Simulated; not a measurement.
## Sc2C: single-point calculation

- system: Sc2C (slab, 3 atoms in the cell)
- method: DFT PBE+D3(BJ), scalar-relativistic, plane waves, PAW, no spin polarisation

The structure derives from a Materials Project entry. Figures and captions count atoms from 1; the log counts them from 0 in places.

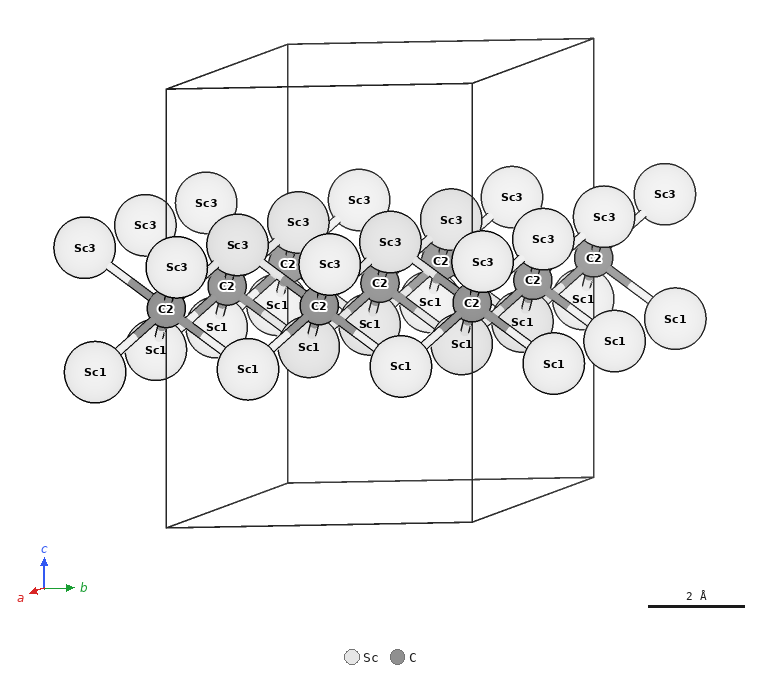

The structure (ball-and-stick view of the 2 × 2 repeat of the cell, with the vacuum cut short, seen slightly off an axis; neighbours outside the cell are drawn fainter; atoms are numbered from 1 in the order of the input).

### Input
```yaml
crystal:
  lattice:
    - [3.24, 0.0, 0.0]
    - [-1.62, 2.8059223082, 0.0]
    - [0.0, 0.0, 30.9232404882]
  atoms:
    - { symbol: Sc, position: [0.3333333333, 0.6666666667, 0.4619541813] }
    - { symbol: C, position: [0.0, 0.0, 0.5] }
    - { symbol: Sc, position: [0.6666666667, 0.3333333333, 0.5380458187] }
  periodic: [true, true, false]
basis:
  ecutwfc: 420
kpoints:
  mp_grid: { grid: [15, 15, 1] }
hamiltonian:
  xc: pbe
  dispersion: d3bj
scf:
  occupations: { method: gaussian, width: 0.1 }
output:
  forces: true
  stress: true
  eigenvalues: true
  write_density: true
  write_potential: true
  elf: true
  volumetric_format: npy
```

Machine: 1 thread of AMD EPYC (Zen 5), 128 GiB of memory available, shared host.

Launched with:
```bash
dft run input.yaml --threads 1 --pin off --max-ram 3072MiB --backend cpu --events-out ev --progress --plain --runs-dir out
```

### The program's output
```
Engine: dft, x86_64-unknown-linux-gnu
Pseudopotentials: kind: paw
Pseudopotential: Sc, paw, valence charge 11, recommended cutoff 420 eV (normal), Sc.paw
Pseudopotential: C, paw, valence charge 4, recommended cutoff 420 eV (normal), C.paw
Functional definition: PBE
  parameter kappa = 0.804
  parameter beta = 0.06672455060314922
  exchange = pbe_x(kappa = kappa, mu = beta*pi^2/3)
  correlation = pbe_c(beta = beta)
Crystal: 3 atoms, lattice volume = 281.129 Å³
Basis set: ecut = 420 eV, 5599 PW (Γ), exchange–correlation on 48×48×432 points (8 copies of the dense FFT grid, shifted against one another)
Bands: 17, of which v1, the nominal top of the filled ones, is band 13 counted from 1 (12 counted from 0)
Symmetry: 12 space group operations
Space group: P-3m1 (ITA 164), of the structure as read, at distance tolerance 6.6e-5 Å
k-points: 27 of 225
Non-local potential: Sc, projectors of the file, l = 0: 3, l = 1: 2, l = 2: 3, l = 3: 1
Non-local potential: C, projectors of the file, l = 0: 2, l = 1: 2, l = 2: 1
PAW form: soft (Blöchl's): semilocal exchange-correlation on the pseudo side does not see the compensation charge
PAW one-centre angular grid: Sc, 590 points (default); XC on 64 Gauss nodes
PAW one-centre angular grid: C, 110 points (default); XC on 64 Gauss nodes
Initial density: superposition of atomic densities (neutral atoms: chi_scale 0, normalization atom), corrected by the library's trained network
Initial wavefunctions: pseudopotential atomic-orbital guess
Functional: x = pbe(κ = 0.804, μ = 0.2195149727645171), c = pbe(β = 0.06672455060314922)
SCF iter   1: F=—  HF=-4523.295686 eV  |F-HF|=—  |Δ(HF+E_count)|=         —  Δρ=2.72e-3  dr2=5.83e-2  ethr=1.77e-3  ⟨swp⟩=8.3  Hψ=2951  notcnv=0
preconditioner: auto → LDOS  [metal: Δε(μ)=0.006 eV  Ē_g=4.978 eV  σ=0.100 eV  W_gap=0.03  n_scr=18 (ndim 8)  ℏωp=7.0 eV  f_vac=0.746  D(μ)=3.48/eV (n_scr^D=14)  β→1.0]
SCF iter   2: F=—  HF=-4523.291585 eV  |F-HF|=—  |Δ(HF+E_count)|=   4.10e-3  Δρ=1.46e-3  dr2=9.76e-3  ethr=2.24e-4  ⟨swp⟩=3.6  Hψ=1258  notcnv=0  defer=1
SCF iter   3: F=—  HF=-4523.292464 eV  |F-HF|=—  |Δ(HF+E_count)|=   8.79e-4  Δρ=5.32e-4  dr2=1.10e-3  ethr=3.75e-5  ⟨swp⟩=3.8  Hψ=1123  notcnv=0  defer=1
SCF iter   4: F=—  HF=-4523.292580 eV  |F-HF|=—  |Δ(HF+E_count)|=   1.16e-4  Δρ=2.06e-4  dr2=1.61e-4  ethr=4.23e-6  ⟨swp⟩=3.1  Hψ=886  notcnv=0  defer=1
SCF iter   5: F=—  HF=-4523.292621 eV  |F-HF|=—  |Δ(HF+E_count)|=   4.11e-5  Δρ=5.40e-5  dr2=1.87e-5  ethr=6.20e-7  ⟨swp⟩=3.3  Hψ=907  notcnv=0  defer=1
SCF iter   6: F=—  HF=-4523.292628 eV  |F-HF|=—  |Δ(HF+E_count)|=   7.57e-6  Δρ=1.46e-5  dr2=3.03e-6  ethr=7.20e-8  ⟨swp⟩=3.2  Hψ=867  notcnv=0  defer=1
SCF iter   7: F=—  HF=-4523.292629 eV  |F-HF|=—  |Δ(HF+E_count)|=   1.10e-6  Δρ=9.80e-6  dr2=4.21e-7  ethr=1.17e-8  ⟨swp⟩=3.3  Hψ=926  notcnv=0  defer=1
SCF iter   8: F=-4523.292630 eV  HF=-4523.292629 eV  |F-HF|=1.09e-7  |Δ(HF+E_count)|=   8.96e-8  Δρ=2.97e-6  dr2=2.53e-8  ethr=3.85e-10  ⟨swp⟩=17.2  Hψ=4720  notcnv=0
SCF 1 converged in 8 iterations: F = -4523.292630 eV  dr2 = 2.53e-8
  greatest PAW one-centre occupation: 0.998 electrons in one spin orbital (limit 2), on the Sc atom at site 2 (counted from 0), in its partial waves of l = 0
WARN: The input density's exchange-correlation potential varies sharply where the density is thin. Do not read a vacuum level from v_tot or v_xc, or from such a field of the output density. On a cell that repeats whose density bears no net charge and no dipole along the vacuum's axis use v_es (v_loc + v_h of the components); under efield.dipole_correction with no amplitude use v_es + v_field, which holds any external_charges[].barrier, or the levels of the report's work_function block, which leave it out; under a non-zero efield.amplitude the vacuum is tilted and has no level; on a cell that repeats and bears such a dipole with no correction it is tilted too, and efield.dipole_correction with no amplitude gives each side of its ramp a level where efield: is served; in a cell that repeats whose density bears a net charge (total_charge, or a fill off its count) it is curved and has none; of a slab under crystal.periodic whose density bears no net charge use v_es, which has a level on each side, short of where the two are joined; of another it falls or rises all the way out and has none; of a slab beside external_charges read slab_vacuum_level instead, which it has where they leave it neutral. The grid or the basis barely resolves most such structure, and the values can differ between equally converged runs; as a rule a tighter scf.convergence.dr2_threshold does not remove it. Where the density itself ripples (under the LDA too) a higher basis.ecutwfc lessens it. The files hold the spikes' plane waves up to the density's cutoff. Files: v_tot and the like, and their columns of v_z.tsv (output.write_potential); v_xc and the like, and their columns of v_comp_z.tsv (output.write_potential_components); where files of the output density stand in their place, no point of their own thin density is over the threshold below, and this is of outcome.potential() and, of a run that writes arrays (npy), the arrays of these names. Measured: with its Gaussian average of σ = 0.25 Å subtracted twice, the exchange-correlation potential is over 0.1 eV at 220 of the grid points where the equally averaged density (valence and model cores) is under 1e-3 e/Å³, and 0.148 eV at the most among them, at an averaged density of 1.4e-8 e/Å³. See output.write_potential in the manual, Limitations
SCF converged after 8 iterations
Free energy (F): -4523.292630 eV
Harris-Foulkes:  -4523.292629 eV  (|F-HF|=1.09e-7)
Internal energy: -4523.275520 eV  (E = F + TS)
E sigma→0 (E₀):  -4523.284075 eV
Entropy (-TS):   -0.017110 eV (-5.703 meV/atom)
Fermi energy:    -4.141941 eV
--- Per-component energies (eV) ---
  E_band       = -671.916940
  E_kinetic    = 616.884944
  E_local      = -44491.951595  (includes V_loc(G=0)·N_el)
  E_nonlocal   = 193.126219
  E_hartree    = 21784.775965
  E_xc         = -258.730720
  E_vxc        = -320.603264  (∫ρ·V_xc dr)
  E_paw        = -2010.271309  (= ΣΔE_a)
  E_vpaw       = -238.939585  (= ΣTr[D̂ρ^β])
  E_aug_tail   = 0.000027  (compensation charges beyond the density's cutoff)
  E_ewald      = 19643.561474
  E_disp       = -0.670525  (pairwise vdW)
  E_smearing   = -0.017110  (= −TS)
  E_closure    = 0.000000  (closes the sum)
  Σ components = -4523.292630   (vs F -4523.292630, Δ=0.00e0)
--- Forces (eV/Å), atoms counted from 1 ---
  atom   1  Sc    -0.00000000     0.00000000    -0.93032376
  atom   2  C      0.00000000     0.00000000     0.00000000
  atom   3  Sc     0.00000000    -0.00000000     0.93032376
  max |Σ_I F_I| component: 1.11e-16 eV/Å
--- 2D stress c σ (N/m, compression-positive) ---
        3.599004       0.000000       0.000000
        0.000000       3.599004       0.000000
        0.000000       0.000000       0.000000
  P = ½ c Tr σ = 3.5990 N/m
--- Band table (eV; the first three rows and the last of 27) ---
  k-point 0: bands = ["-53.1964", "-53.1092", "-32.1656", "-31.7110", "-31.6604", "-31.6604", "-31.5983", "-31.5983", "-14.4824", "-8.6696", "-5.9766", "-5.9766", "-5.1830", "-4.5347", "-2.6555", "-2.4884", "-2.4884"]
  k-point 1: bands = ["-53.1935", "-53.1079", "-32.1609", "-31.7253", "-31.6671", "-31.6659", "-31.6125", "-31.5993", "-14.4342", "-8.5765", "-6.1815", "-5.9617", "-5.0253", "-4.5070", "-2.6542", "-2.6044", "-2.4280"]
  k-point 2: bands = ["-53.1850", "-53.1044", "-32.1481", "-31.7717", "-31.6850", "-31.6771", "-31.6498", "-31.6033", "-14.2988", "-8.3108", "-6.5742", "-5.9256", "-4.7624", "-4.4144", "-3.0072", "-2.5544", "-2.2595"]
  k-point 26: bands = ["-53.0972", "-53.0972", "-32.0251", "-32.0195", "-32.0195", "-31.8174", "-31.7252", "-31.7252", "-13.3105", "-7.1189", "-7.1189", "-6.2770", "-3.5953", "-3.5953", "-3.5253", "-2.2120", "-1.1794"]
```

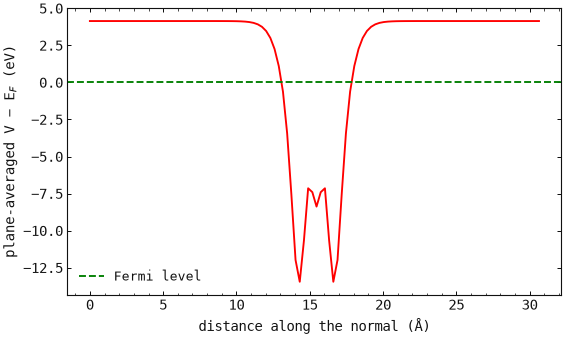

Plane average of the electrostatic potential energy of an electron across the cell, from the Fermi level. The vacuum level lies 4.14 eV above the Fermi level.

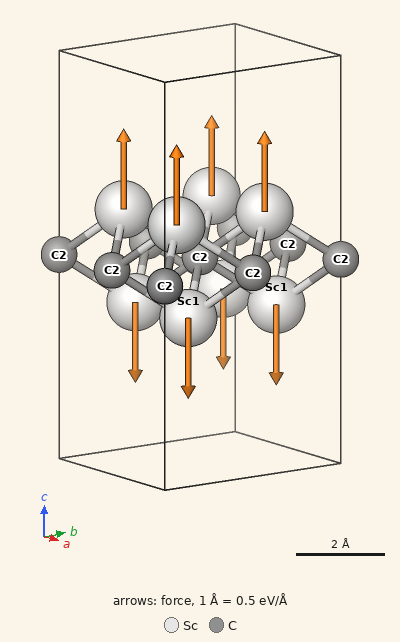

Forces on the atoms as orange arrows (ball-and-stick view of the 2 × 2 repeat of the cell, with the vacuum cut short, seen slightly off an axis; atoms are numbered from 1 in the order of the input). The largest act on Sc1, Sc3 (0.93 eV/Å). The geometry is not a stationary point of this energy.

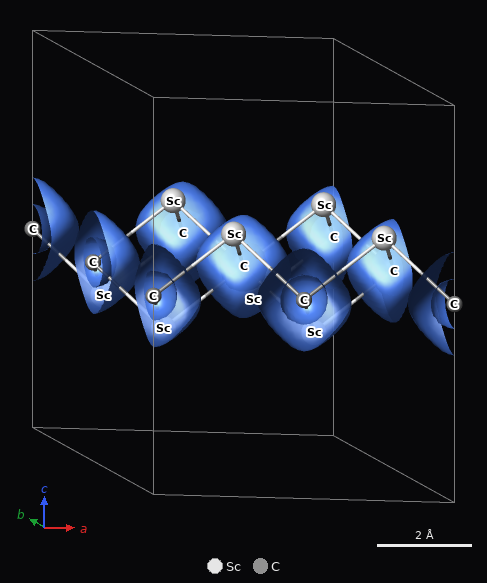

Isosurface of the ELF at 0.7 (blue), seen slightly off an axis. Core shells and regions of very low density are left out. Sticks mark near contacts. Counts are for one cell; the picture repeats the cell along the surface.  Values along the shortest contacts: Sc–C (2.21 Å): the ELF is about 0.25 at the midpoint; no shared pair; the contact is polar. The fields are those of the smooth PAW valence density.

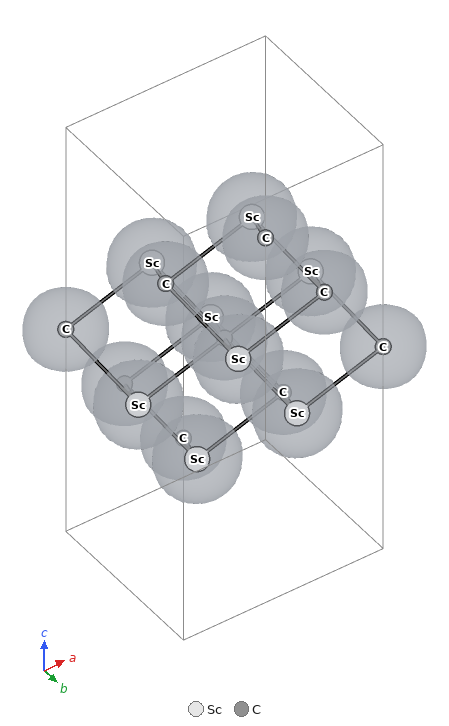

Isosurface of the valence electron density at 0.6 e/Å³ (grey), seen at an oblique angle. Sticks mark near contacts. At this value the density breaks into separate islands; it holds about 70 % of the electrons treated as valence (semicore included). It is pinched off along the Sc–C (2.21 Å) contacts. On the grid the lowest density along these lines, outside the cores, is 0.46 e/Å³ (Sc–C, 2.21 Å).

### Results in brief

```tsv
quantity	value
outcome	converged
electrons treated	26
free energy	−4523.2926 eV
work function, top face	4.14 eV
work function, bottom face	4.14 eV
Fermi energy	−4.142 eV
gap on the k-point mesh	none (metallic)
work function (upper face)	4.14 eV
largest force (length of the vector)	0.930 eV/Å
wall time	4 s
peak memory	0.55 GiB
```

The program warns: the exchange-correlation potential is rough where the density is thin.
